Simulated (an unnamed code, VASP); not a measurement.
# CsCdCl3 in two plane-wave programs

Aim: how closely do two programs agree when they are given the same cell, functional and k mesh?

Main program and level: unnamed code; plane waves, with VASP 6.6.1 beside it; zone-centre phonons at LDA.

The database entry behind the starting cell is an old determination (1928), so it need not match the best structure at ambient conditions.

### Step 1. Set-up

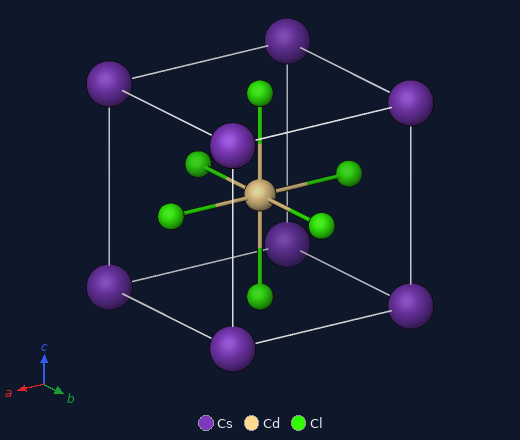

Start, viewed from a free direction; caesium purple, cadmium orange, chlorine green. Some periodic images of atoms are drawn too.

### Step 2. The unnamed code: zone-centre phonons, LDA

The unnamed code runs on its default PAW (the set named soft_2) files.

Second derivatives magnify differences that forces hide, and they need a tight electronic threshold.

The input, input.yaml:

```yaml
crystal:
  lattice:
    - [5.0723891935, 0.0, 0.0]
    - [0.0, 5.0723891935, 0.0]
    - [0.0, 0.0, 5.0723891935]
  atoms:
    - { symbol: Cs, position: [0.0, 0.0, 0.0] }
    - { symbol: Cd, position: [0.5, 0.5, 0.5] }
    - { symbol: Cl, position: [0.5, 0.5, 0.0] }
    - { symbol: Cl, position: [0.5, 0.0, 0.5] }
    - { symbol: Cl, position: [0.0, 0.5, 0.5] }
hamiltonian:
  xc: lda
  pseudopotentials: { kind: paw }
kpoints:
  mp_grid: { grid: [8, 8, 8] }
scf:
  occupations: { method: fixed }
phonons:
  method: dfpt
  qpoints: [[0, 0, 0]]
  dielectric: true
  rigid_motions: translations
```

Command:

```console
$ dft run input.yaml --threads 4 --pin off --max-ram 9216MiB --backend cpu --events-out ev --progress --plain --runs-dir out
```

Numbers of over 12 decimals in the logs are rounded to 6 here.

Output:

```text
Engine: dft, aarch64-unknown-linux-gnu
Pseudopotentials: kind: paw
Pseudopotential: Cs, paw, valence charge 9, recommended cutoff 420 eV (normal), Cs.paw
Pseudopotential: Cd, paw, valence charge 20, recommended cutoff 420 eV (normal), Cd.paw
Pseudopotential: Cl, paw, valence charge 7, recommended cutoff 420 eV (normal), Cl.paw
Functional definition: SPW92
  exchange = slater_x
  correlation = pw_c
Crystal: 5 atoms, lattice volume = 130.508 Å³
Basis set: ecut = 420 eV, 2517 PW (Γ), exchange–correlation on 72×72×72 points (8 copies of the dense FFT grid, shifted against one another)
Bands: 30, of which v1, the nominal top of the filled ones, is band 25 counted from 1 (24 counted from 0)
Symmetry: 48 space group operations
k-points: 170 of 512 (irreducible under 2 space group operations, time reversal used)
Non-local potential: Cs, projectors of the file, l = 0: 3, l = 1: 2, l = 2: 2, l = 3: 2
Non-local potential: Cd, projectors of the file, l = 0: 3, l = 1: 2, l = 2: 2, l = 3: 1
Non-local potential: Cl, projectors of the file, l = 0: 2, l = 1: 2, l = 2: 2
PAW form: soft (Blöchl's): semilocal exchange-correlation on the pseudo side does not see the compensation charge
PAW frozen core: Cs, regenerated for the run's functional, and the local potential with it (the file was generated under x = pbe(κ = 0.804, μ = 0.219515), c = pbe(β = 0.066725))
PAW frozen core: Cd, regenerated for the run's functional, and the local potential with it (the file was generated under x = pbe(κ = 0.804, μ = 0.219515), c = pbe(β = 0.066725))
PAW frozen core: Cl, regenerated for the run's functional, and the local potential with it (the file was generated under x = pbe(κ = 0.804, μ = 0.219515), c = pbe(β = 0.066725))
PAW one-centre angular grid: Cs, 194 points (default); XC on 64 Gauss nodes
PAW one-centre angular grid: Cd, 590 points (default); XC on 64 Gauss nodes
PAW one-centre angular grid: Cl, 110 points (default); XC on 64 Gauss nodes
Initial density: superposition of atomic densities (neutral atoms: chi_scale 0, normalization atom), corrected by the library's trained network
Initial wavefunctions: pseudopotential atomic-orbital guess
Functional: x = slater, c = lda
SCF iter   1: F=—  HF=-16762.481685 eV  |F-HF|=—  |Δ(HF+E_count)|=         —  Δρ=7.55e-3  dr2=6.70e-2  ethr=1.77e-3  ⟨swp⟩=5.1  Hψ=18854  notcnv=0  defer=388
preconditioner: auto → Resta (q_TF=auto, 2.325 Å⁻¹)  ε∞=3.8  [insulator: Δε(μ)=1.513 eV  Ē_g=12.693 eV  n_scr=26 (ndim 8)  ℏωp=21.1 eV  f_vac=0.029  ε∞_Penn≈3.8]
SCF iter   2: F=—  HF=-16762.462896 eV  |F-HF|=—  |Δ(HF+E_count)|=   1.88e-2  Δρ=3.46e-3  dr2=1.29e-2  ethr=1.34e-4  ⟨swp⟩=2.4  Hψ=10355  notcnv=0  defer=474
SCF iter   3: F=—  HF=-16762.459292 eV  |F-HF|=—  |Δ(HF+E_count)|=   3.60e-3  Δρ=8.16e-4  dr2=5.81e-4  ethr=2.57e-5  ⟨swp⟩=2.0  Hψ=7171  notcnv=0  defer=493
SCF iter   4: F=—  HF=-16762.459237 eV  |F-HF|=—  |Δ(HF+E_count)|=   5.53e-5  Δρ=1.95e-4  dr2=4.66e-5  ethr=1.16e-6  ⟨swp⟩=2.4  Hψ=7870  notcnv=0  defer=492
SCF iter   5: F=—  HF=-16762.459238 eV  |F-HF|=—  |Δ(HF+E_count)|=   1.39e-6  Δρ=5.16e-5  dr2=3.53e-6  ethr=9.33e-8  ⟨swp⟩=2.2  Hψ=8930  notcnv=0  defer=239
SCF iter   6: F=—  HF=-16762.459230 eV  |F-HF|=—  |Δ(HF+E_count)|=   7.63e-6  Δρ=8.02e-6  dr2=1.72e-7  ethr=7.06e-9  ⟨swp⟩=2.8  Hψ=8520  notcnv=0  defer=216
SCF iter   7: F=—  HF=-16762.459230 eV  |F-HF|=—  |Δ(HF+E_count)|=   2.01e-8  Δρ=1.76e-6  dr2=7.34e-9  ethr=3.44e-10  ⟨swp⟩=2.7  Hψ=8748  notcnv=0  defer=216
SCF iter   8: F=—  HF=-16762.459230 eV  |F-HF|=—  |Δ(HF+E_count)|=  1.46e-10  Δρ=3.43e-7  dr2=1.83e-10  ethr=1.47e-11  ⟨swp⟩=2.2  Hψ=8413  notcnv=0  defer=216
SCF iter   9: F=-16762.459230 eV  HF=-16762.459230 eV  |F-HF|=3.64e-12  |Δ(HF+E_count)|=  2.18e-11  Δρ=6.81e-8  dr2=4.82e-12  ethr=1.00e-12  ⟨swp⟩=13.2  Hψ=31756  notcnv=0
SCF 1 converged in 9 iterations: F = -16762.459230 eV  dr2 = 4.82e-12
  greatest PAW one-centre occupation: 1.000 electrons in one spin orbital (limit 2), on the Cd atom at site 1 (counted from 0), in its partial waves of l = 0
DFPT response loops at Γ: preconditioner auto → Resta (q_TF=auto, 2.325 Å⁻¹)  ε∞=6.1 (no band partly filled); β = 1.00, the filter's whole step (`scf.mixing.beta` (0.50) is not read by the response loops at its default; to damp them type it under 1.00, their step now; it binds the ground state too); Broyden in place of MSR1
── the response to a field inside a basis, on 8×8×8 k-points: an SCF that follows is theirs, and a resumed run solves both again ──
Bands: 26, of which v1, the nominal top of the filled ones, is band 25 counted from 1 (24 counted from 0)
k-points: 20 of 512
Initial density: handed on by an earlier stage of this run
Initial wavefunctions: pseudopotential atomic-orbital guess (no wavefunctions were taken with the density)
Eigensolver: Dense (20 Hₖ)
SCF iter   1: F=—  HF=-16762.439832 eV  |F-HF|=—  |Δ(HF+E_count)|=         —  Δρ=1.78e-4  dr2=6.86e-6  ethr=1.00e-1
preconditioner: auto → Resta (q_TF=auto, 2.325 Å⁻¹)  ε∞=4.9  [insulator: Δε(μ)=1.993 eV  Ē_g=10.642 eV  n_scr=26 (ndim 8)  ℏωp=21.1 eV  f_vac=0.022  ε∞_Penn≈4.9]
SCF iter   2: F=—  HF=-16762.439833 eV  |F-HF|=—  |Δ(HF+E_count)|=   8.10e-7  Δρ=9.29e-5  dr2=2.12e-6  ethr=1.37e-8
SCF iter   3: F=-16762.439833 eV  HF=-16762.439833 eV  |F-HF|=6.09e-8  |Δ(HF+E_count)|=   4.99e-7  Δρ=1.20e-5  dr2=8.74e-8  ethr=4.25e-9
SCF 1 converged in 3 iterations: F = -16762.439833 eV  dr2 = 8.74e-8
DFPT response loops at Γ: preconditioner auto → Resta (q_TF=auto, 2.325 Å⁻¹)  ε∞=5.5 (no band partly filled); β = 1.00, the filter's whole step (`scf.mixing.beta` (0.50) is not read by the response loops at its default; to damp them type it under 1.00, their step now; it binds the ground state too); Broyden in place of MSR1
SCF converged after 9 iterations
Free energy (F): -16762.459230 eV
Harris-Foulkes:  -16762.459230 eV  (|F-HF|=3.64e-12)
Internal energy: -16762.459230 eV  (E = F + TS)
E sigma→0 (E₀):  -16762.459230 eV
Fermi energy:    4.720056 eV
--- Per-component energies (eV) ---
  E_band       = -590.946252
  E_kinetic    = 1134.383923
  E_local      = -5505.453828  (includes V_loc(G=0)·N_el)
  E_nonlocal   = 166.253148
  E_hartree    = 2444.823463
  E_xc         = -667.465857
  E_vxc        = -714.192377  (∫ρ·V_xc dr)
  E_paw        = -10727.666203  (= ΣΔE_a)
  E_vpaw       = -561.584432  (= ΣTr[D̂ρ^β])
  E_aug_tail   = 0.000309  (compensation charges beyond the density's cutoff)
  E_ewald      = -3608.942785
  E_core_change = 1.608600  (= ΣΔE_core)
  E_smearing   = -0.000000  (= −TS)
  E_closure    = -0.000000  (closes the sum)
  Σ components = -16762.459230   (vs F -16762.459230, Δ=0.00e0)
--- Band table (eV; the first three rows and the last of 170) ---
  k-point 0: bands = [... 21 lower, 3.4960, 3.9196, 3.9196, 3.9196, 6.3443, 10.2597, 10.3231, 10.3231, ... 1 higher]
  k-point 1: bands = [... 21 lower, 3.4809, 3.7314, 3.8889, 3.8889, 6.7015, 10.4520, 10.5026, 10.5257, ... 1 higher]
  k-point 2: bands = [... 21 lower, 3.4612, 3.4612, 3.8039, 3.8039, 7.5882, 10.8655, 10.9766, 11.1877, ... 1 higher]
  k-point 169: bands = [... 21 lower, 4.2330, 4.2330, 4.7201, 4.7201, 10.2718, 10.2718, 10.2718, 11.8913, ... 1 higher]
--- Phonons (Γ-DFPT): 4 representative perturbations + reference, on 170 of 512 k-points (Σ response iterations 12) ---
  k mesh reduced under 2 symmetry operations, with k and −k counted as one. Each operation leaves every solved perturbation unchanged. A smaller set is not considered because the run solves the response to a homogeneous field
  ASR residual: 3.838e-5 → 0.000e0 eV/Å²; symmetrization residual: 6.409e-6 eV/Å²
  ASR residual per site (eV/Å²): 3.84e-5 2.35e-5 1.31e-5 1.31e-5 1.31e-5
  Γ frequencies (cm⁻¹): 0.00 0.00 0.00 49.67 49.67 49.67 78.16 78.16 78.16 83.06 83.06 83.06 275.85 275.85 275.85
  ε∞ (high-frequency dielectric tensor):
        3.745729    -0.000000     0.000000
       -0.000000     3.745729     0.000000
        0.000000     0.000000     3.745729
  ε⁰ (static dielectric tensor: ions relaxed, cell fixed):
       10.900290     0.000000    -0.000000
        0.000000    10.900290     0.000000
       -0.000000     0.000000    10.900290
  ε⁰ − ε∞ (ionic part):
        7.154561     0.000000    -0.000000
        0.000000     7.154561     0.000000
       -0.000000     0.000000     7.154561
  softest optical mode at Γ: 49.67 cm⁻¹; the repairs (sum rule, projections) moved no ω² at Γ by more than (0.92 cm⁻¹)²
  Born effective charges Z* (e; rows j = field, columns β = displacement):
    site 0:
         1.36221   -0.00000    0.00000
         0.00000    1.36221    0.00000
         0.00000    0.00000    1.36221
    site 1:
         2.66675   -0.00000    0.00000
        -0.00000    2.66675    0.00000
         0.00000    0.00000    2.66675
    site 2:
        -0.92490   -0.00000    0.00000
        -0.00000   -0.92490    0.00000
         0.00000    0.00000   -2.17916
    site 3:
        -0.92490    0.00000    0.00000
         0.00000   -2.17916    0.00000
         0.00000    0.00000   -0.92490
    site 4:
        -2.17916   -0.00000   -0.00000
         0.00000   -0.92490    0.00000
        -0.00000    0.00000   -0.92490
  Z* charge neutrality: 6.083e-4 e pre-enforcement
  solved inside a basis spanned on kpoints, on 8×8×8 k-points, its susceptibility summed on 12×12×12: ε∞ is read to err by 9.5e-3, Z* by 2.1e-2 e (field_mesh: kpoints solves on kpoints); Z* is corrected for what the basis lacks
  optical modes at Γ without the LO–TO term, one row a degenerate level:
      ω (cm⁻¹)  modes    IR ((D/Å)²/amu)
[...]
optical modes at Γ + LO–TO along q̂ = [1.0000, 0.0000, 0.0000]:
      ω (cm⁻¹)  modes    IR ((D/Å)²/amu)
[...]
optical modes at Γ + LO–TO along q̂ = [0.0000, 1.0000, 0.0000]:
      ω (cm⁻¹)  modes    IR ((D/Å)²/amu)
[...]
305.20      1             4.3672
  optical modes at Γ + LO–TO along q̂ = [0.0000, 0.0000, 1.0000]:
      ω (cm⁻¹)  modes    IR ((D/Å)²/amu)
         49.67      2             0.1392
         50.49      1             0.0049
         78.16      3             0.0000
         83.06      2             5.0357
        126.01      1             1.6134
        275.85      2             6.7962
        305.20      1             4.3672
--- Phonons (arbitrary-q DFPT): 1 explicit q-point ---
  q = [0, 0, 0] (of the zone-centre solve; hermiticity 1.55e-6, symmetrization 5.79e-7): 0.00 0.00 0.00 49.67 49.67 49.67 78.16 78.16 78.16 83.06 83.06 83.06 275.85 275.85 275.85
  sum rule: each row above includes the acoustic sum rule's correction from the zone centre's row sums; it moved no ω² by more than (0.32 cm⁻¹)²
```

Run time: 3.8 min. Hardware: 4 threads of Arm Neoverse N1, shared host; peak memory 2.8 GiB.

The column dr2 measures how far the density is from self-consistency, as an energy; F and HF (Harris–Foulkes) agree once it is small.

(Continued in part 2 of 3.)

[Lines on the potential files, build, host, timing and source positions are cut from VASP's logs without a mark.]

[Logs are printed without paths, hosts, clocks, repeated set-up lines and the standing remarks that a program may print on its own settings, such as how far it seeks lower states.]

[Hosts, paths, dates, database ids (printed as entryN), source tags and the programs' standing remarks are cut or masked in the printed files.]
